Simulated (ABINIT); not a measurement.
**AgI (F-43m): least direct gap against volume**

The cell of AgI (F-43m) is scaled evenly and the response computed anew at each volume, on one mesh.

The structure is cubic, space group F-43m (No. 216). Conventional cell: a = 6.473 Å, b = 6.473 Å, c = 6.473 Å, α = 90.00°, β = 90.00°, γ = 90.00°. I on site c has 4 Ag at 2.80 Å as nearest neighbours. Around Ag on site a lie 4 I at 2.80 Å.

Method: ABINIT 10.8.3, PBE, independent particles, k-mesh 9×9×9, Lorentzian half width 0.04 eV.

Launch of the response step: `optic optic.abi`. The series took 9.1 min in all, its band step included, on 4 threads of Intel(R) Xeon(R) Processor @ 2.70GHz, with other jobs on the host.

| V/V₀ | V (Å³, primitive cell) | least direct gap (eV) |
| --- | --- | --- |
| 0.94 | 63.74 | 1.3398 |
| 0.97 | 65.77 | 1.3386 |
| 1.00 | 67.80 | 1.3386 |
| 1.03 | 69.84 | 1.3396 |
| 1.06 | 71.87 | ? |

For small changes the quantity should be close to linear in ln V.

Working, on the rows shown:

| x = ln(V/V₀) | y = least direct gap |
| --- | --- |
| -0.0618754 | 1.3398 |
| -0.0304592 | 1.3386 |
| 0 | 1.3386 |
| 0.0295588 | 1.3396 |

Means: x̄ = -0.015694, ȳ = 1.3391. Σ(x − x̄)(y − ȳ) = -1.016e-05, Σ(x − x̄)² = 0.004645. Slope = -1.016e-05 / 0.004645 = -0.002188; intercept = ȳ − slope · x̄ = 1.3391. The line misses the rows shown by at most 0.00058 eV.

Question: Fill in the last column of the withheld row.

Answer: At x = 0.058269 the line gives y = 1.339 eV. The run gave 1.3417 eV, so the extrapolation is off by 0.0027 eV, 87 % of the range in the table. The law describes these rows poorly: it misses even the rows shown by over a tenth of the range.

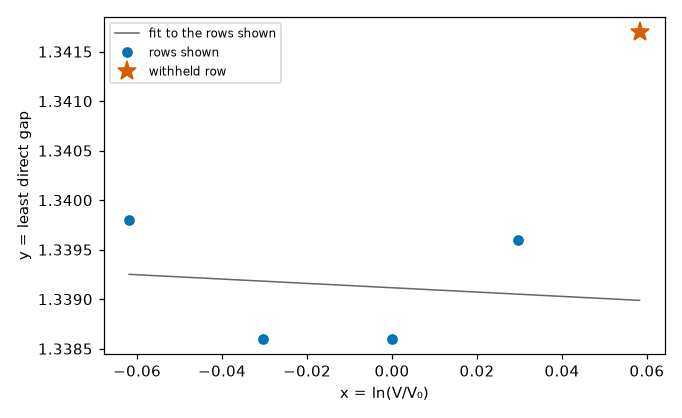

Between the rows on either side of x = 0 the slope is (1.3396 − 1.3386) / (0.029559 − (-0.030459)) = 0.01666. That is a volume deformation potential of 0.0 eV: the least direct gap on this mesh narrows by 0 meV for each per cent of compression. The cell comes from an older database entry, whose edges can be off by a per cent or so. PBE gaps are as a rule too small. Spin-orbit coupling is left out.
